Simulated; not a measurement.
# V_F (site 1) in YF3 (Pnma), charge 0

How does the lattice of YF3 (Pnma) respond to V_F (site 1) at charge 0, and which states lie at the filling edge? The model is a cell of 64 host atoms with 1 F taken out.

Main program and level: unnamed code; plane-wave PAW DFT, LDA; relaxation and single points of a defect supercell.

### Step 1. Set-up

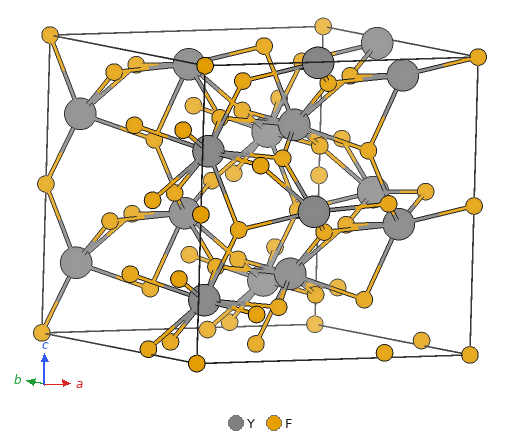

Start, viewed slightly off an axis; yttrium grey, fluorine orange. Bonds to atoms that aren't drawn are left out. Some periodic images of atoms are drawn too.

The cell holds 63 atoms: 16 Y and 47 F. Cell: a = 9.232 Å, b = 9.232 Å, c = 8.528 Å, α = 90.0°, β = 90.0°, γ = 86.1°. It derives from YF3 (space group Pnma). Nearest the centre at fractional (0.365, 0.385, 0.541): Y37 at 2.27 Å, Y1 at 2.29 Å, Y5 at 2.40 Å, F15 at 2.53 Å, F31 at 2.53 Å, F28 at 2.70 Å, F11 at 2.70 Å, F57 at 2.74 Å.

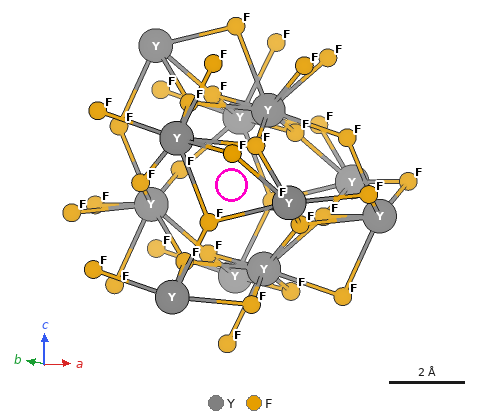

The atoms within 5 Å of the centre. A ring marks the centre wherever it is empty.

The host's dielectric constants go in as inputs: (2.84, 2.78, 2.71) for the electrons alone, (9.26, 9.05, 12.51) with the ions, computed on the host (DFPT, LDA).

The cell's shortest repeat is 8.5 Å.

Spin is on, and the cell's moment is fixed at 1 μB.

### Step 2. Geometry, LDA

Random displacements of about 0.08 Å break the site symmetry at the start, so that the relaxation can reach a distorted minimum if there is one. Forces are taken at one point at (¼, ¼, ¼). The electron count is odd, so at least one spin is unpaired; this run locks the moment at 1 μB.

q0_M1.relax/input.yaml

```yaml
crystal:
  lattice:
    - [6.30141274, 6.74710323, 0.0]
    - [-6.30141274, 6.74710323, 0.0]
    - [0.0, 0.0, 8.52786762]
  atoms:
    - { symbol: "Y", position: [0.19016963, 0.55983037, 0.46742362] }
    - { symbol: "Y", position: [0.69016963, 0.05983037, 0.46742362] }
    - { symbol: "Y", position: [0.05983037, 0.19016963, 0.21742362] }
    - { symbol: "Y", position: [0.55983037, 0.69016963, 0.21742362] }
    - { symbol: "Y", position: [0.44016963, 0.30983037, 0.28257638] }
    - { symbol: "Y", position: [0.94016963, 0.80983037, 0.28257638] }
    - { symbol: "Y", position: [0.30983037, 0.94016963, 0.03257638] }
    - { symbol: "Y", position: [0.80983037, 0.44016963, 0.03257638] }
    - { symbol: F, position: [0.30147526, 0.1353757, 0.19247466] }
    - { symbol: F, position: [0.80147526, 0.6353757, 0.19247466] }
    - { symbol: F, position: [0.44852474, 0.1146243, 0.44247466] }
    - { symbol: F, position: [0.94852474, 0.6146243, 0.44247466] }
    - { symbol: F, position: [0.3646243, 0.69852474, 0.05752534] }
    - { symbol: F, position: [0.8646243, 0.19852474, 0.05752534] }
    - { symbol: F, position: [0.3853757, 0.55147526, 0.30752534] }
    - { symbol: F, position: [0.8853757, 0.05147526, 0.30752534] }
    - { symbol: F, position: [0.38542103, 0.86457897, 0.29143999] }
    - { symbol: F, position: [0.88542103, 0.36457897, 0.29143999] }
    - { symbol: F, position: [0.36457897, 0.38542103, 0.04143999] }
    - { symbol: F, position: [0.86457897, 0.88542103, 0.04143999] }
    - { symbol: F, position: [0.13542103, 0.11457897, 0.45856001] }
    - { symbol: F, position: [0.63542103, 0.61457897, 0.45856001] }
    - { symbol: F, position: [0.11457897, 0.63542103, 0.20856001] }
    - { symbol: F, position: [0.61457897, 0.13542103, 0.20856001] }
    - { symbol: F, position: [0.1146243, 0.94852474, 0.19247466] }
    - { symbol: F, position: [0.6146243, 0.44852474, 0.19247466] }
    - { symbol: F, position: [0.1353757, 0.80147526, 0.44247466] }
    - { symbol: F, position: [0.6353757, 0.30147526, 0.44247466] }
    - { symbol: F, position: [0.05147526, 0.3853757, 0.05752534] }
    - { symbol: F, position: [0.55147526, 0.8853757, 0.05752534] }
    - { symbol: F, position: [0.19852474, 0.3646243, 0.30752534] }
    - { symbol: F, position: [0.69852474, 0.8646243, 0.30752534] }
    - { symbol: "Y", position: [0.19016963, 0.55983037, 0.96742362] }
    - { symbol: "Y", position: [0.69016963, 0.05983037, 0.96742362] }
    - { symbol: "Y", position: [0.05983037, 0.19016963, 0.71742362] }
    - { symbol: "Y", position: [0.55983037, 0.69016963, 0.71742362] }
    - { symbol: "Y", position: [0.44016963, 0.30983037, 0.78257638] }
    - { symbol: "Y", position: [0.94016963, 0.80983037, 0.78257638] }
    - { symbol: "Y", position: [0.30983037, 0.94016963, 0.53257638] }
    - { symbol: "Y", position: [0.80983037, 0.44016963, 0.53257638] }
    - { symbol: F, position: [0.30147526, 0.1353757, 0.69247466] }
    - { symbol: F, position: [0.80147526, 0.6353757, 0.69247466] }
    - { symbol: F, position: [0.44852474, 0.1146243, 0.94247466] }
    - { symbol: F, position: [0.94852474, 0.6146243, 0.94247466] }
    - { symbol: F, position: [0.3646243, 0.69852474, 0.55752534] }
    - { symbol: F, position: [0.8646243, 0.19852474, 0.55752534] }
    - { symbol: F, position: [0.3853757, 0.55147526, 0.80752534] }
    - { symbol: F, position: [0.8853757, 0.05147526, 0.80752534] }
    - { symbol: F, position: [0.38542103, 0.86457897, 0.79143999] }
    - { symbol: F, position: [0.88542103, 0.36457897, 0.79143999] }
    - { symbol: F, position: [0.86457897, 0.88542103, 0.54143999] }
    - { symbol: F, position: [0.13542103, 0.11457897, 0.95856001] }
    - { symbol: F, position: [0.63542103, 0.61457897, 0.95856001] }
    - { symbol: F, position: [0.11457897, 0.63542103, 0.70856001] }
    - { symbol: F, position: [0.61457897, 0.13542103, 0.70856001] }
    - { symbol: F, position: [0.1146243, 0.94852474, 0.69247466] }
    - { symbol: F, position: [0.6146243, 0.44852474, 0.69247466] }
    - { symbol: F, position: [0.1353757, 0.80147526, 0.94247466] }
    - { symbol: F, position: [0.6353757, 0.30147526, 0.94247466] }
    - { symbol: F, position: [0.05147526, 0.3853757, 0.55752534] }
    - { symbol: F, position: [0.55147526, 0.8853757, 0.55752534] }
    - { symbol: F, position: [0.19852474, 0.3646243, 0.80752534] }
    - { symbol: F, position: [0.69852474, 0.8646243, 0.80752534] }
  host:
    repeats: [1, 1, 2]
    atoms:
      - { symbol: "Y", position: [0.19016963, 0.55983037, 0.93484723] }
      - { symbol: "Y", position: [0.69016963, 0.05983037, 0.93484723] }
      # ... 30 more atoms of the perfect host
basis:
  ecutwfc: 420
  xc_grid: 2
hamiltonian:
  xc: lda
kpoints:
  mp_grid: { grid: [1, 1, 1], shift: [0.25, 0.25, 0.25] }
magnetization:
  spin_polarized: true
  initial_magnetization: 1
  spin_locking: { lock_magnetization: hard }
scf:
  occupations: { method: fixed }
  max_iter: 80
output:
  forces: true
  charged_corrections:
    epsilon: [2.84, 2.78, 2.71]
    static_epsilon: [9.26, 9.05, 12.51]
    defect_position: [0.364083, 0.385917, 0.542989]
relax:
  f_tol: 0.02
  max_steps: 80
  random_displacement: { amplitude: 0.08, seed: 184 }
checkpoint:
  write: "../q0_M1.relax.run"
  compress: false
  write_wavefunctions: true
  write_every: 100000
```

Run with:

```console
$ dft run input.yaml --threads 4 --pin off --max-ram 6594MiB --backend cpu --events-out ev --progress --plain --runs-dir out
```

Numbers of over 12 decimals in the logs are rounded to 6 here.

Log:

```text
[... repeated set-up lines and file paths are left out, and long positions are rounded to six places ...]
Engine: dft, aarch64-unknown-linux-gnu
Pseudopotentials: kind: paw
Pseudopotential: Y, paw, valence charge 11, recommended cutoff 420 eV (normal), Y.paw
Pseudopotential: F, paw, valence charge 7, recommended cutoff 420 eV (normal), F.paw
Functional definition: SPW92
  exchange = slater_x
  correlation = pw_c
Crystal: 63 atoms, lattice volume = 725.146 Å³
Basis set: ecut = 420 eV, 14155 PW (Γ), exchange–correlation on 128×128×120 points (8 copies of the dense FFT grid, shifted against one another)
Bands: 316, of which v1, the nominal top of the filled ones, is band 253 counted from 1 (252 counted from 0)
Symmetry: 1 space group operations
k-points: 1
Non-local potential: Y, projectors of the file, l = 0: 3, l = 1: 2, l = 2: 2, l = 3: 1
Non-local potential: F, projectors of the file, l = 0: 2, l = 1: 2, l = 2: 1
PAW form: soft (Blöchl's): semilocal exchange-correlation on the pseudo side does not see the compensation charge
PAW frozen core: Y, regenerated for the run's functional, and the local potential with it (the file was generated under x = pbe(κ = 0.804, μ = 0.219515), c = pbe(β = 0.066725))
PAW frozen core: F, regenerated for the run's functional, and the local potential with it (the file was generated under x = pbe(κ = 0.804, μ = 0.219515), c = pbe(β = 0.066725))
PAW one-centre angular grid: Y, 590 points (default); XC on 64 Gauss nodes
PAW one-centre angular grid: F, 110 points (default); XC on 64 Gauss nodes
Initial density: superposition of atomic densities (chi_scale 0.1, normalization cell, long waves kept (reshape's long-wave potential 0.24 eV rms))
Starting moments: Σ|m| = 1 μB on 63 of 63 sites
Initial wavefunctions: pseudopotential atomic-orbital guess
Functional: x = slater, c = lda
SCF iter   1: F=—  HF=-97393.356297 eV  |F-HF|=—  |Δ(HF+E_count)|=         —  Δρ=5.69e-2 (↑5.69e-2 ↓5.52e-2)  dr2=8.67e1  dr2_m=7.72e-2  M=1.000 μB ∫|m|=1.066 μB  β_m=0.30  ethr=3.10e-3  ⟨swp⟩=5.0  Hψ=1836  notcnv=0  defer=122
preconditioner: auto → Resta (q_TF=auto, 2.569 Å⁻¹)  ε∞=4.4  [insulator: Δε(μ)=1.627 eV  Ē_g=16.296 eV  n_scr=202 (ndim 8)  ℏωp=30.0 eV  f_vac=0.000  ε∞_Penn≈4.4]
spin=Collinear: Resta preconditioning applied to the charge; magnetization (m = ρ↑ − ρ↓) channel mixes plain (no charge-response kernel on spin).
SCF iter   2: F=—  HF=-97374.314784 eV  |F-HF|=—  |Δ(HF+E_count)|=    1.90e1  Δρ=2.33e-2 (↑2.33e-2 ↓2.25e-2)  dr2=2.13e1  dr2_m=4.36e-2  M=1.000 μB ∫|m|=1.052 μB  β_m=0.41  ethr=3.10e-3  ⟨swp⟩=3.0  Hψ=1042  notcnv=0  defer=123
SCF iter   3: F=—  HF=-97368.258815 eV  |F-HF|=—  |Δ(HF+E_count)|=    6.06e0  Δρ=9.23e-3 (↑9.13e-3 ↓9.23e-3)  dr2=4.32e0  dr2_m=1.02e-2  M=1.000 μB ∫|m|=1.051 μB  β_m=0.61  ethr=3.10e-3  ⟨swp⟩=3.0  Hψ=1107  notcnv=0  defer=122
SCF iter   4: F=—  HF=-97366.623905 eV  |F-HF|=—  |Δ(HF+E_count)|=    1.63e0  Δρ=2.97e-3 (↑2.91e-3 ↓2.97e-3)  dr2=2.06e-1  dr2_m=3.39e-4  M=1.000 μB ∫|m|=1.021 μB  β_m=0.75  ethr=8.55e-4  ⟨swp⟩=3.5  Hψ=1206  notcnv=0  defer=123
SCF iter   5: F=—  HF=-97366.607545 eV  |F-HF|=—  |Δ(HF+E_count)|=   1.64e-2  Δρ=1.93e-3 (↑1.93e-3 ↓1.91e-3)  dr2=6.96e-2  dr2_m=2.13e-5  M=1.000 μB ∫|m|=1.016 μB  β_m=0.66  ethr=4.09e-5  ⟨swp⟩=4.0  Hψ=966  notcnv=0  defer=123
SCF iter   6: F=—  HF=-97366.595894 eV  |F-HF|=—  |Δ(HF+E_count)|=   1.17e-2  Δρ=3.52e-4 (↑3.24e-4 ↓3.52e-4)  dr2=3.51e-3  dr2_m=1.83e-5  M=1.000 μB ∫|m|=1.015 μB  β_m=0.83  ethr=1.38e-5  ⟨swp⟩=3.5  Hψ=998  notcnv=0  defer=123
SCF iter   7: F=—  HF=-97366.598244 eV  |F-HF|=—  |Δ(HF+E_count)|=   2.35e-3  Δρ=1.14e-4 (↑1.12e-4 ↓1.14e-4)  dr2=2.65e-4  dr2_m=1.90e-6  M=1.000 μB ∫|m|=1.014 μB  β_m=0.92  ethr=6.95e-7  ⟨swp⟩=3.0  Hψ=930  notcnv=0  defer=123
SCF iter   8: F=—  HF=-97366.598307 eV  |F-HF|=—  |Δ(HF+E_count)|=   6.36e-5  Δρ=1.09e-4 (↑1.08e-4 ↓1.09e-4)  dr2=1.88e-4  dr2_m=5.52e-8  M=1.000 μB ∫|m|=1.014 μB  β_m=0.72  ethr=5.25e-8  ⟨swp⟩=2.0  Hψ=1070  notcnv=0  defer=123
SCF iter   9: F=-97366.598256 eV  HF=-97366.598256 eV  |F-HF|=5.31e-7  |Δ(HF+E_count)|=   5.09e-5  Δρ=1.24e-5 (↑1.20e-5 ↓1.24e-5)  dr2=4.56e-6  dr2_m=3.52e-8  M=1.000 μB ∫|m|=1.014 μB  ethr=1.98e-9  ⟨swp⟩=2.0  Hψ=2009  notcnv=0
SCF 1 converged in 9 iterations: F = -97366.598256 eV  dr2 = 4.56e-6
  greatest PAW one-centre occupation: 0.993 electrons in one spin orbital (limit 2), on the Y atom at site 34 (counted from 0), in its partial waves of l = 0
relax step   1: F+E_penalty+E_count = -97366.59825582 eV  Δ(F+E_penalty+E_count) = +0.000e0 eV  max|allowed force component| = 2.113e0 eV/Å  Δτ_max = 0.0000 Å  (9 SCF iters, dr2 threshold 1.00e-5 eV, accepted)
[... the SCF cycles and remarks between the steps are left out from here to the last step ...]
relax step   2: F+E_penalty+E_count = -97368.23524426 eV  Δ(F+E_penalty+E_count) = -1.637e0 eV  max|allowed force component| = 1.167e0 eV/Å  Δτ_max = 0.1508 Å  (6 SCF iters, dr2 threshold 1.00e-4 eV, accepted)
relax step   3: F+E_penalty+E_count = -97368.69844572 eV  Δ(F+E_penalty+E_count) = -4.632e-1 eV  max|allowed force component| = 6.761e-2 eV/Å  Δτ_max = 0.0770 Å  (5 SCF iters, dr2 threshold 8.52e-5 eV, accepted)
relax step   4: F+E_penalty+E_count = -97368.70250557 eV  Δ(F+E_penalty+E_count) = -4.060e-3 eV  max|allowed force component| = 2.395e-2 eV/Å  Δτ_max = 0.0167 Å  (6 SCF iters, accepted)
SCF iter   1: F=—  HF=-97368.701406 eV  |F-HF|=—  |Δ(HF+E_count)|=         —  Δρ=9.32e-5 (↑9.32e-5 ↓8.95e-5)  dr2=1.54e-4  dr2_m=1.59e-6  M=1.000 μB ∫|m|=1.013 μB  β_m=0.30  ethr=2.64e-7  ⟨swp⟩=4.5  Hψ=1296  notcnv=0  defer=123
SCF iter   2: F=—  HF=-97368.701375 eV  |F-HF|=—  |Δ(HF+E_count)|=   3.07e-5  Δρ=6.23e-5 (↑6.23e-5 ↓5.96e-5)  dr2=6.79e-5  dr2_m=7.74e-7  M=1.000 μB ∫|m|=1.013 μB  β_m=0.58  ethr=3.04e-8  ⟨swp⟩=1.0  Hψ=676  notcnv=0  defer=112
SCF iter   3: F=—  HF=-97368.702680 eV  |F-HF|=—  |Δ(HF+E_count)|=   1.30e-3  Δρ=8.40e-6 (↑8.40e-6 ↓8.15e-6)  dr2=1.18e-6  dr2_m=9.02e-9  M=1.000 μB ∫|m|=1.013 μB  β_m=0.66  ethr=1.34e-8  ⟨swp⟩=2.0  Hψ=973  notcnv=0  defer=112
SCF iter   4: F=—  HF=-97368.702680 eV  |F-HF|=—  |Δ(HF+E_count)|=   1.47e-7  Δρ=3.61e-6 (↑3.61e-6 ↓3.58e-6)  dr2=2.42e-7  dr2_m=7.95e-10  M=1.000 μB ∫|m|=1.013 μB  β_m=0.66  ethr=2.35e-10  ⟨swp⟩=2.5  Hψ=996  notcnv=0  defer=112
SCF iter   5: F=-97368.702680 eV  HF=-97368.702680 eV  |F-HF|=3.29e-9  |Δ(HF+E_count)|=   5.26e-8  Δρ=8.09e-7 (↑7.50e-7 ↓8.09e-7)  dr2=1.37e-8  dr2_m=2.57e-10  M=1.000 μB ∫|m|=1.013 μB  ethr=1.98e-11  ⟨swp⟩=3.5  Hψ=1622  notcnv=0
SCF 5 converged in 5 iterations: F = -97368.702680 eV  dr2 = 1.37e-8
relax step   5: F+E_penalty+E_count = -97368.70268002 eV  Δ(F+E_penalty+E_count) = -1.745e-4 eV  max|allowed force component| = 2.826e-3 eV/Å  Δτ_max = 0.0036 Å  (5 SCF iters, accepted)
NSCF: frozen V_eff on 1 k-points
the band table was solved once a step of the walk had ended and its energy, with any forces and stress, was formed, with the checks that follow a solve (2633 applications of the Hamiltonian). They found nothing against the state; [...]
SCF converged after 5 iterations
Magnetization: 1.0000 μB (253.0000 up, 252.0000 down)
Absolute magnetization: 1.0143 μB (∫|ρ↑−ρ↓|, with the PAW one-centre terms)
Spin contamination: 0.0005 ħ² per cell (⟨S²⟩ above its minimum at these occupations)
Per-site moments (μB) at R_I (Å): [(0.055738, 0.927590), (0.000256343, 0.931501), (0.000455947, 0.930391), [... 60 left out ...]
Free energy (F): -97368.702680 eV
Harris-Foulkes:  -97368.702680 eV  (|F-HF|=3.29e-9)
Internal energy: -97368.702680 eV  (E = F + TS)
E sigma→0 (E₀):  -97368.702680 eV
Fermi energy:    11.527780 (↑ 11.527780, ↓ 5.628164) eV
--- Per-component energies (eV) ---
  E_band       = -2429.738183
  E_kinetic    = 14586.624552
  E_local      = -32093.851408  (includes V_loc(G=0)·N_el)
  E_nonlocal   = 4416.959945
  E_hartree    = 11348.817352
  E_xc         = -6451.860018
  E_vxc        = -7972.848684  (∫ρ·V_xc dr)
  E_paw        = -52410.873704  (= ΣΔE_a)
  E_vpaw       = -4064.353278  (= ΣTr[D̂ρ^β])
  E_aug_tail   = 0.095146  (compensation charges beyond the density's cutoff)
  E_ewald      = -36775.210749
  E_core_change = 10.596203  (= ΣΔE_core)
  E_smearing   = -0.000000  (= −TS)
  E_closure    = 0.000000  (closes the sum)
  Σ components = -97368.702680   (vs F -97368.702680, Δ=0.00e0)
--- Forces (eV/Å), atoms counted from 1 ---
  atom   1  Y     -0.00282586    -0.00049164    -0.00008837
  atom   2  Y      0.00015809     0.00027040    -0.00073780
  [... 2 atoms left out ...]
  atom   5  Y     -0.00014083    -0.00030656    -0.00054343
  [... 5 atoms left out ...]
  atom  11  F     -0.00078125     0.00034787     0.00099632
  [... 3 atoms left out ...]
  atom  15  F      0.00024663    -0.00046376     0.00078551
  [... 12 atoms left out ...]
  atom  28  F     -0.00046857    -0.00074562     0.00044046
  [... 2 atoms left out ...]
  atom  31  F      0.00053188     0.00071745     0.00057177
  [... 5 atoms left out ...]
  atom  37  Y      0.00016611    -0.00021617     0.00004339
  [... 3 atoms left out ...]
  atom  41  F      0.00028559     0.00007877    -0.00087550
  [... 5 atoms left out ...]
  atom  47  F      0.00021071    -0.00046010    -0.00069666
  [... 9 atoms left out ...]
  atom  57  F      0.00015129    -0.00019875    -0.00062430
  [... 6 atoms left out ...]
  max |Σ_I F_I| component: 4.35e-5 eV/Å
--- Band table (eV) ---
  k-point 0 ↑: bands = ["-32.4958", "-32.4815", "-32.4736", "-32.4709", [... 308 left out ...] "15.9814", "16.0116", "16.0529", "16.0799"]
  k-point 0 ↓: bands = ["-32.4949", "-32.4807", "-32.4733", "-32.4704", [... 308 left out ...] "16.0000", "16.0299", "16.0668", "16.0971"]
--- Relaxed structure (5 steps of the walk, 5 accepted, 0 SCFs on fresh bases) ---
  F+E_penalty+E_count = -97368.70268002 eV   max|allowed force component| = 2.826e-3 eV/Å
  atoms:
    - { symbol: Y, position: [0.188789, 0.561967, 0.466158] }
    - { symbol: Y, position: [0.690100, 0.060662, 0.468165] }
    [... 2 atoms left out ...]
    - { symbol: Y, position: [0.442343, 0.308428, 0.278138] }
    [... 5 atoms left out ...]
    - { symbol: F, position: [0.448431, 0.115597, 0.441853] }
    [... 3 atoms left out ...]
    - { symbol: F, position: [0.387201, 0.549189, 0.312508] }
    [... 12 atoms left out ...]
    - { symbol: F, position: [0.635160, 0.302328, 0.441862] }
    [... 2 atoms left out ...]
    - { symbol: F, position: [0.201545, 0.363620, 0.312364] }
    [... 5 atoms left out ...]
    - { symbol: Y, position: [0.440401, 0.310354, 0.785828] }
    [... 3 atoms left out ...]
    - { symbol: F, position: [0.302575, 0.137658, 0.691735] }
    [... 5 atoms left out ...]
    - { symbol: F, position: [0.385175, 0.552194, 0.807057] }
    [... 9 atoms left out ...]
    - { symbol: F, position: [0.613126, 0.448181, 0.691736] }
    [... 6 atoms left out ...]
```

It took 99 s on 4 threads of Arm Neoverse V2, shared host; peak memory 2.5 GiB.

Step by step:

```tsv
step	energy less that of the first step (eV)	largest force component (eV/Å)
1	0.0000	2.1125
2	-1.6370	1.1674
3	-2.1002	0.0676
4	-2.1043	0.0240
5	-2.1044	0.0028
```

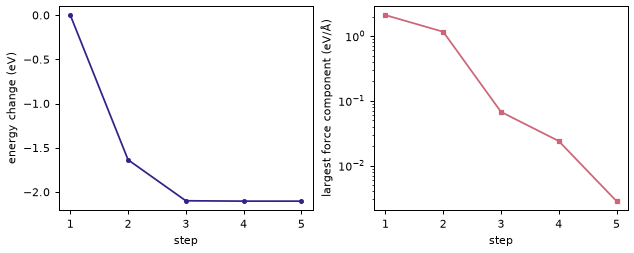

Energy and largest force along the relaxation.

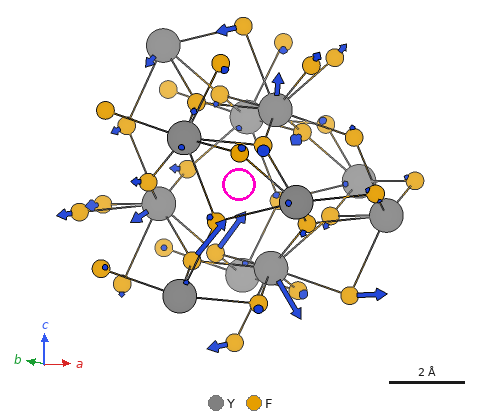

Displacements in the relaxation from the typed sites near the centre, exaggerated, the mean shift taken out; the longest in the cell stands for 0.05 Å. A ring marks the centre wherever it is empty.

The atoms that moved most (Å, from the sites as typed, ahead of the random displacement, the mean shift of all atoms taken out):

```tsv
atom	dx	dy	dz	length
F15	0.030	-0.008	0.040	0.051
F31	0.029	0.008	0.039	0.049
Y5	0.026	0.000	-0.040	0.048
F24	0.033	0.000	0.003	0.033
Y37	0.002	0.000	0.025	0.025
F19	-0.023	0.000	-0.006	0.023
Y1	-0.019	0.000	-0.013	0.023
F41	-0.004	0.018	-0.009	0.020
```

The largest force component ends at 0.0028 eV/Å, within the tolerance of 0.02 eV/Å. The energy fell by 2.10 eV, counted from the randomly displaced start.

Neighbours of the ideal centre at the end:

```tsv
atom	distance (Å)
Y37	2.291
Y1	2.311
Y5	2.448
F31	2.483
F15	2.487
F11	2.695
F28	2.700
F41	2.717
F57	2.725
F62	2.747
F47	2.753
```

[end of part 1 of 2]

[Logs are printed without paths, hosts, clocks, repeated set-up lines and the standing remarks that a program may print on its own settings, such as how far it seeks lower states.]

[Hosts, paths, dates, database ids (printed as entryN), source tags and the programs' standing remarks are cut or masked in the printed files.]

[A defect's name tells the site on which it was built; relaxed atoms can leave that site.]

[For some hosts the program warned that the k-mesh of the response run may be too coarse for force constants and the static dielectric constant; such warnings are not shown here.]
